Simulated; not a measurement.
# Band gap of Bi2Te2Se (layers cut from the bulk crystal) from density functionals to GW

Aim: the gap of Bi2Te2Se (layers cut from the bulk crystal) at several levels of theory on one structure, with the time that each takes.

Program: an electronic-structure code. Level of theory: density functionals, hybrids and G0W0, plane waves, PAW. Results are calculated unless marked as measured.

**1. The starting structure**

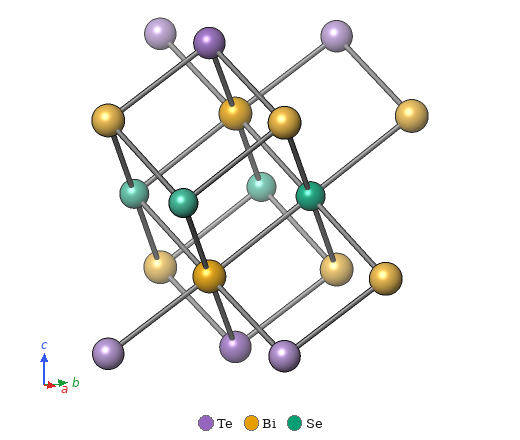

The cell as given, from the side, with the c axis up (tellurium purple, bismuth orange, selenium teal). Some periodic images of atoms are drawn too.

The cell holds 5 atoms: 2 Te, 2 Bi and 1 Se. Cell: a = 4.271 Å, b = 4.271 Å, c = 37.700 Å, α = 90.0°, β = 90.0°, γ = 120.0°. It derives from Bi2Te2Se. Vacuum lies along c.

The structure was relaxed with PBE-D3(BJ). The runs that relaxed it are not among those shown. Spin-orbit coupling is left out unless a step names it. The Coulomb interaction is cut off across the vacuum.

**2. PBE on the 6×6×1 mesh**

Levels along a band path, at the cheap level, show where the edges lie and whether the meshes to come will hold them.

This step: DFT, PBE, plane waves, PAW; PAW set soft_1.

Input file input.yaml:

```yaml
crystal:
  lattice:
    - [4.2708681807, 0.0, 0.0]
    - [-2.1354340904, 3.6986803407, 0.0]
    - [0.0, 0.0, 37.7]
  atoms:
    - { symbol: Te, position: [0.2195947973, 0.4391895927, 0.4036221036] }
    - { symbol: Bi, position: [0.5529281307, 0.1058562593, 0.4509186081] }
    - { symbol: Se, position: [0.886261464, 0.772522926, 0.5] }
    - { symbol: Bi, position: [0.2195947973, 0.4391895927, 0.5490813919] }
    - { symbol: Te, position: [0.5529281307, 0.1058562593, 0.5963778964] }
  periodic: [true, true, false]
kpoints:
  mp_grid: { grid: [6, 6, 1] }
  band_path:
    path:
      - [0, 0, 0]
      - [0.5, 0, 0]
      - [0.3333333333333, 0.3333333333333, 0]
      - [0, 0, 0]
    npoints: 10
hamiltonian:
  xc: pbe
  pseudopotentials: { kind: paw, paw: { folder: soft_1 } }
scf:
  occupations: { method: fermi_dirac, width: 0.02 }
  n_extra_bands: 5
output:
  eigenvalues: true
  write_density: true
  write_potential: true
  elf: true
  volumetric_format: npy
```

The run is started by

```sh
$ dft run input.yaml --threads 4 --pin off --max-ram 17510MiB --backend cpu --events-out ev --progress --plain --runs-dir out
```

Numbers of over 12 decimals in the logs are rounded to 6 here.

The log of the run:

```text
scf.n_extra_bands = 5 over 39 filled bands (N_el = 78.0): the run solves 44 bands
Engine: dft, x86_64-unknown-linux-gnu
Pseudopotentials: kind: paw
Pseudopotential: Te, paw, valence charge 16, recommended cutoff 420 eV (normal), soft_1/Te.paw
Pseudopotential: Bi, paw, valence charge 15, recommended cutoff 420 eV (normal), soft_1/Bi.paw
Pseudopotential: Se, paw, valence charge 16, recommended cutoff 420 eV (normal), soft_1/Se.paw
Functional definition: PBE
  parameter kappa = 0.804
  parameter beta = 0.066725
  exchange = pbe_x(kappa = kappa, mu = beta*pi^2/3)
  correlation = pbe_c(beta = beta)
Crystal: 5 atoms, lattice volume = 595.531 Å³
Basis set: ecut = 420 eV, 11639 PW (Γ)
Bands: 44, of which v1, the nominal top of the filled ones, is band 39 counted from 1 (38 counted from 0)
Symmetry: 12 space group operations
Space group: P-3m1 (ITA 164), of the structure as read, at distance tolerance 8.4e-5 Å
k-points: 7 of 36
Non-local potential: Te, projectors of the file, l = 0: 2, l = 1: 2, l = 2: 2, l = 3: 1
Non-local potential: Bi, projectors of the file, l = 0: 2, l = 1: 2, l = 2: 2, l = 3: 1
Non-local potential: Se, projectors of the file, l = 0: 2, l = 1: 2, l = 2: 3, l = 3: 1
PAW form: soft (Blöchl's): semilocal exchange-correlation on the pseudo side does not see the compensation charge
PAW one-centre angular grid: Te, 590 points (default); XC on 64 Gauss nodes
PAW one-centre angular grid: Bi, 590 points (default); XC on 64 Gauss nodes
PAW one-centre angular grid: Se, 590 points (default); XC on 64 Gauss nodes
Initial density: superposition of atomic densities (neutral atoms: chi_scale 0, normalization atom)
Initial wavefunctions: pseudopotential atomic-orbital guess
Functional: x = pbe(κ = 0.804, μ = 0.219515), c = pbe(β = 0.066725)
iter 1 solved again at ethr=2.54e-3 eV; its pass at ethr=3.10e-3 eV (dr2=1.98e0 eV) is discarded
SCF iter   1: F=—  HF=-44229.615862 eV  |F-HF|=—  |Δ(HF+E_count)|=         —  Δρ=1.22e-2  dr2=1.99e0  ethr=2.54e-3  ⟨swp⟩=1.0  Hψ=2130  notcnv=0
preconditioner: auto → Resta (q_TF=auto, 1.944 Å⁻¹)  ε∞=2.0  [insulator: Δε(μ)=1.370 eV  Ē_g=7.957 eV  σ=0.020 eV  W_gap=1.00  n_scr=88 (ndim 8)  ℏωp=8.1 eV  f_vac=0.704  D(μ)=0.00/eV (n_scr^D=0)  ε∞_Penn≈2.0  vacuum switching on, ρ_ref=4.6e-3 e/Å³]
SCF iter   2: F=—  HF=-44229.188842 eV  |F-HF|=—  |Δ(HF+E_count)|=   4.27e-1  Δρ=4.75e-3  dr2=5.32e-1  ethr=2.54e-3  ⟨swp⟩=4.0  Hψ=564  notcnv=0
SCF iter   3: F=—  HF=-44229.204319 eV  |F-HF|=—  |Δ(HF+E_count)|=   1.55e-2  Δρ=4.17e-3  dr2=7.00e-1  ethr=6.82e-4  ⟨swp⟩=4.0  Hψ=546  notcnv=0  defer=6
SCF iter   4: F=—  HF=-44229.138175 eV  |F-HF|=—  |Δ(HF+E_count)|=   6.61e-2  Δρ=1.97e-3  dr2=2.84e-2  ethr=6.82e-4  ⟨swp⟩=3.4  Hψ=459  notcnv=0  defer=6
SCF iter   5: F=—  HF=-44229.138863 eV  |F-HF|=—  |Δ(HF+E_count)|=   6.88e-4  Δρ=4.60e-4  dr2=9.67e-4  ethr=3.65e-5  ⟨swp⟩=3.3  Hψ=539  notcnv=0  defer=6
SCF iter   6: F=—  HF=-44229.139225 eV  |F-HF|=—  |Δ(HF+E_count)|=   3.63e-4  Δρ=1.06e-4  dr2=5.41e-5  ethr=1.24e-6  ⟨swp⟩=3.6  Hψ=654  notcnv=0  defer=6
SCF iter   7: F=—  HF=-44229.139114 eV  |F-HF|=—  |Δ(HF+E_count)|=   1.12e-4  Δρ=2.64e-5  dr2=4.21e-6  ethr=6.94e-8  ⟨swp⟩=3.1  Hψ=637  notcnv=0  defer=6
SCF iter   8: F=—  HF=-44229.139118 eV  |F-HF|=—  |Δ(HF+E_count)|=   4.54e-6  Δρ=5.69e-6  dr2=3.63e-7  ethr=5.40e-9  ⟨swp⟩=2.6  Hψ=466  notcnv=0  defer=6
SCF iter   9: F=-44229.139119 eV  HF=-44229.139119 eV  |F-HF|=1.99e-8  |Δ(HF+E_count)|=   3.19e-7  Δρ=1.76e-6  dr2=1.57e-8  ethr=1.28e-10  ⟨swp⟩=12.6  Hψ=1053  notcnv=0
SCF 1 converged in 9 iterations: F = -44229.139119 eV  dr2 = 1.57e-8
[...]
NSCF: frozen V_eff on 31 k-points
WARN: The output density's exchange-correlation potential varies sharply where the density is thin. Do not read a vacuum level from v_tot or v_xc, or from such a field of the output density. On a cell that repeats whose density bears no net charge and no dipole along the vacuum's axis use v_es (v_loc + v_h of the components); under efield.dipole_correction with no amplitude use v_es + v_field, which holds any externa [...]
SCF converged after 9 iterations
Free energy (F): -44229.139119 eV
Harris-Foulkes:  -44229.139119 eV  (|F-HF|=1.99e-8)
Internal energy: -44229.139119 eV  (E = F + TS)
E sigma→0 (E₀):  -44229.139119 eV
Fermi energy:    -4.981708 eV
--- Per-component energies (eV) ---
  E_band       = -2199.138587
  E_kinetic    = 958.540488
  E_local      = -231076.784401  (includes V_loc(G=0)·N_el)
  E_nonlocal   = 594.693406
  E_hartree    = 114722.488861
  E_xc         = -634.123429
  E_vxc        = -556.934485  (∫ρ·V_xc dr)
  E_paw        = -32795.313475  (= ΣΔE_a)
  E_vpaw       = -1563.636202  (= ΣTr[D̂ρ^β])
  E_aug_tail   = 0.000234  (compensation charges beyond the density's cutoff)
  E_ewald      = 104001.359198
  E_smearing   = -0.000000  (= −TS)
  E_closure    = -0.000000  (closes the sum)
  Σ components = -44229.139119   (vs F -44229.139119, Δ=0.00e0)
--- Band table (eV; the first three rows and the last of 7) ---
  k-point 0: bands = [... 35 lower, -6.0002, -5.7777, -5.7054, -5.7054, -4.4444, -3.5959, -3.5959, -2.8684, ... 1 higher]
  k-point 1: bands = [... 35 lower, -6.3461, -5.7884, -5.7660, -5.5552, -3.8540, -3.2190, -3.0781, -2.5325, ... 1 higher]
  k-point 2: bands = [... 35 lower, -6.9197, -6.4444, -5.9502, -5.7795, -3.8012, -2.9133, -2.7309, -2.0770, ... 1 higher]
  k-point 6: bands = [... 35 lower, -7.6010, -6.6950, -5.8539, -5.8539, -3.5076, -2.4497, -2.4497, -1.6098, ... 1 higher]
```

It took 5.7 s on 4 threads of Intel Xeon 6975P-C (Granite Rapids), shared host; peak memory 1.1 GiB.

Numbers from this step:

```yaml
filled_bands: 39
gap: 0.9327 eV
valence_top_at: k = (0.067, 0.067, 0.000)
conduction_bottom_at: Γ
least_direct_gap: 1.250 eV
cell_height: 37.7 Å
thickness_between_outer_atoms: 7.267 Å
ionisation_potential_top_face: 5.377 eV
electron_affinity_top_face: 4.444 eV
```

The gap is indirect, with the least direct gap 0.32 eV higher.

**3. PBE+SOC on the 6×6×1 mesh**

Spin-orbit coupling can split or shift the edges; a non-collinear run measures by how much.

This step: DFT, PBE with spin-orbit coupling, plane waves, PAW; PAW set soft_1.

Changes to input.yaml since step 2:

```diff
@@ -23,11 +23,10 @@
   xc: pbe
-  pseudopotentials: { kind: paw, paw: { folder: soft_1 } }
+  pseudopotentials: { kind: paw_fr, paw: { folder: soft_1 } }
 scf:
   occupations: { method: fermi_dirac, width: 0.02 }
-  n_extra_bands: 5
+  n_extra_bands: 10
+magnetization:
+  noncollinear: true
+  spin_orbit: true
 output:
   eigenvalues: true
-  write_density: true
-  write_potential: true
-  elf: true
-  volumetric_format: npy
```

The log of the run:

```text
[...]
non-collinear run that drives no moment, with spin-orbit: no starting moment large enough to seed its density (crystal.atoms[].spin), no starting occupations that ask for one, no magnetisation constraint and no magnetic field, so the semilocal B_xc is pinned to zero
Crystal: 5 atoms, lattice volume = 595.531 Å³
Basis set: ecut = 420 eV, 11639 PW (Γ)
Bands: 88, of which v1, the nominal top of the filled ones, is band 78 counted from 1 (77 counted from 0)
Symmetry: 12 space group operations + 12 with time reversal
[...]
k-points: 7 of 36
Projection manifold: j_resolved (fully-relativistic pseudo-atomic orbitals)
[...]
SCF iter   1: F=—  HF=-44318.604839 eV  |F-HF|=—  |Δ(HF+E_count)|=         —  Δρ=1.11e-2  dr2=1.51e0  dr2_m=0.00e0 (ungated)  ethr=1.97e-3  |M|=0.00e0 ∫|m|=0.00e0 μB  |m|>n=0.0e0 m-floor=0.0e0 τ_xc=0.0e0  β_m=0.30  ⟨swp⟩=1.4  Hψ=2140  notcnv=0
[...]
site 1: m = (+0.0000, +0.0000, +0.0000) μB, |m| = 0.0000 μB  (R = 1.26 Å)
  site 2: m = (+0.0000, +0.0000, +0.0000) μB, |m| = 0.0000 μB  (R = 1.27 Å)
  site 3: m = (+0.0000, +0.0000, +0.0000) μB, |m| = 0.0000 μB  (R = 1.26 Å)
  site 4: m = (+0.0000, +0.0000, +0.0000) μB, |m| = 0.0000 μB  (R = 1.26 Å)
Free energy (F): -44318.242286 eV
[...]
Internal energy: -44318.242283 eV  (E = F + TS)
E sigma→0 (E₀):  -44318.242284 eV
Entropy (-TS):   -0.000003 eV (-0.001 meV/atom)
Fermi energy:    -5.136202 eV
[...]
--- Band table (eV; the first three rows and the last of 7) ---
  k-point 0: bands = [... 74 lower, -5.5256, -5.5256, -5.3459, -5.3459, -4.9539, -4.9539, -3.8711, -3.8711, ... 6 higher]
  k-point 1: bands = [... 74 lower, -5.6124, -5.6124, -5.3602, -5.3602, -4.2400, -4.2400, -3.5838, -3.5838, ... 6 higher]
  k-point 2: bands = [... 74 lower, -5.9239, -5.9239, -5.6049, -5.6049, -4.0637, -4.0637, -2.9384, -2.9384, ... 6 higher]
  k-point 6: bands = [... 74 lower, -5.8282, -5.8282, -5.7501, -5.7501, -3.6925, -3.6925, -2.8787, -2.8787, ... 6 higher]
[key lines of the parts left out:]
SCF converged after 11 iterations
Magnetization: |M| = 0.0000 μB,  M = (+0.0000, +0.0000, +0.0000) μB
```

Elapsed: 48 s, on 4 threads; peak memory 3.4 GiB; 3.1 min of CPU time.

This step gave:

```yaml
filled_bands: 78
gap: 0.2868 eV
valence_top_at: k = (0.033, 0.033, 0.000)
conduction_bottom_at: Γ
least_direct_gap: 0.3920 eV
cell_height: 37.7 Å
thickness_between_outer_atoms: 7.267 Å
ionisation_potential_top_face: 5.241 eV
electron_affinity_top_face: 4.954 eV
```

The gap stands −0.65 eV against PBE.

**4. HSE06 on the 3×3×1 mesh**

HSE06 mixes in a quarter of exact exchange at short range. Exchange couples all pairs of k points, which makes a full band path dear, so levels are read on the mesh and at chosen points.

This step: DFT, HSE06, plane waves, PAW; PAW set soft_1.

input.yaml, the sections that differ from step 3:

```yaml
kpoints:
  mp_grid: { grid: [3, 3, 1] }
  band_path:
    path:
      - [0.0, 0.0, 0.0]
      - [0.5, 0.0, 0.0]
      - [0.3333333333, 0.3333333333, 0.0]
      - [0.0666666667, 0.0666666667, 0.0]
      - [0.05, 0.0, 0.0]
    npoints: 1
hamiltonian:
  xc: hse06
  pseudopotentials: { kind: paw, paw: { folder: soft_1 } }
scf:
  occupations: { method: fixed }
  n_extra_bands: 5
  convergence: { dr2_threshold: 1.0e-10 }
# crystal, output: as in step 3
# magnetization: removed
```

The log of the run:

```text
[...]
davidson cushion auto → on  (no smearing: the cushion is to keep the highest requested band from converging to the state above it; pin scf.eigensolver.cushion to override)
Crystal: 5 atoms, lattice volume = 595.531 Å³
Basis set: ecut = 420 eV, 11639 PW (Γ)
Bands: 44, of which v1, the nominal top of the filled ones, is band 39 counted from 1 (38 counted from 0)
Symmetry: 12 space group operations
[...]
k-points: 3 of 9
[...]
Internal energy: -44246.471258 eV  (E = F + TS)
E sigma→0 (E₀):  -44246.471258 eV
Fermi energy:    -6.123996 eV
[...]
--- Band table (eV) ---
  k-point 0: bands = [... 35 lower, -6.4990, -6.2021, -6.2021, -6.1240, -4.3333, -3.5311, -3.5311, -2.6678, ... 1 higher]
  k-point 1: bands = [... 35 lower, -7.5008, -6.9973, -6.4840, -6.1732, -3.6895, -2.7880, -2.5732, -1.8342, ... 1 higher]
  k-point 2: bands = [... 35 lower, -8.2221, -7.2686, -6.3115, -6.3115, -3.3866, -2.2519, -2.2519, -1.3662, ... 1 higher]
  the weakly bound empty levels are not read free of the cell's end (exact_exchange)
[key lines of the parts left out:]
Free energy (F): -44246.471258 eV
```

Run time: 80 s. Hardware: 4 threads; peak memory 5.1 GiB.

Numbers from this step:

- gap: 1.425 eV
- valence top at: k = (0.067, 0.067, 0.000)
- conduction bottom at: Γ
- least direct gap: 1.721 eV
- ionisation potential (top face): 5.758 eV
- electron affinity (top face): 4.333 eV

The gap stands +0.49 eV against PBE.

**5. PBE0 on the 3×3×1 mesh**

PBE0 keeps its quarter of exact exchange at all distances, which suits crystals with ε∞ near 4 best.

This step: DFT, PBE0, plane waves, PAW; PAW set soft_1.

Changes to input.yaml since step 4:

```diff
@@ -23,3 +23,3 @@
 hamiltonian:
-  xc: hse06
+  xc: pbe0
   pseudopotentials: { kind: paw, paw: { folder: soft_1 } }
@@ -28,3 +28,2 @@
   n_extra_bands: 5
-  convergence: { dr2_threshold: 1.0e-10 }
 output:
```

The log of the run:

```text
[...]
Crystal: 5 atoms, lattice volume = 595.531 Å³
Basis set: ecut = 420 eV, 11639 PW (Γ)
Bands: 44, of which v1, the nominal top of the filled ones, is band 39 counted from 1 (38 counted from 0)
Symmetry: 12 space group operations
[...]
k-points: 3 of 9
[...]
SCF iter   8: F=-44229.041289 eV  HF=-44229.041352 eV  |F-HF|=6.31e-5  |Δ(HF+E_count)|=   4.77e-5  Δρ=6.07e-5  dr2=6.89e-5  ethr=4.35e-7  ⟨swp⟩=2.0  Hψ=291  notcnv=0
[...]
Internal energy: -44238.484992 eV  (E = F + TS)
E sigma→0 (E₀):  -44238.484992 eV
Fermi energy:    -6.445132 eV
[...]
--- Band table (eV) ---
  k-point 0: bands = [... 35 lower, -6.8570, -6.5455, -6.5455, -6.4451, -4.0317, -3.2178, -3.2178, -2.3276, ... 1 higher]
  k-point 1: bands = [... 35 lower, -7.8736, -7.3406, -6.8239, -6.5007, -3.3799, -2.4651, -2.2489, -1.4850, ... 1 higher]
  k-point 2: bands = [... 35 lower, -8.6035, -7.6058, -6.6380, -6.6380, -3.0713, -1.9254, -1.9254, -1.0103, ... 1 higher]
  the weakly bound empty levels are not read free of the cell's end (exact_exchange)
[key lines of the parts left out:]
Free energy (F): -44238.484992 eV
```

Wall time 77 s (4 threads); peak memory 5.1 GiB.

This step gave:

```yaml
gap: 1.961 eV
valence_top_at: k = (0.067, 0.067, 0.000)
conduction_bottom_at: Γ
least_direct_gap: 2.292 eV
ionisation_potential_top_face: 5.993 eV
electron_affinity_top_face: 4.032 eV
```

The gap stands +1.03 eV against PBE.

[end of part 1 of 2]

[Paths, hosts, dates, memory and timing lines, banners, echoed tables and standing remarks are left out of the program output.]

[Logs are printed without paths, hosts, clocks, repeated set-up lines and the standing remarks that a program may print on its own settings, such as how far it seeks lower states.]

[Runs of the session that timed out or met a known fault of the program may be left out.]

[Cells called generated may have been cut or substituted from an entry of the Crystallography Open Database or the Materials Project.]

[Hosts, paths, dates, database ids (printed as entryN), source tags and the programs' standing remarks are cut or masked in the printed files.]
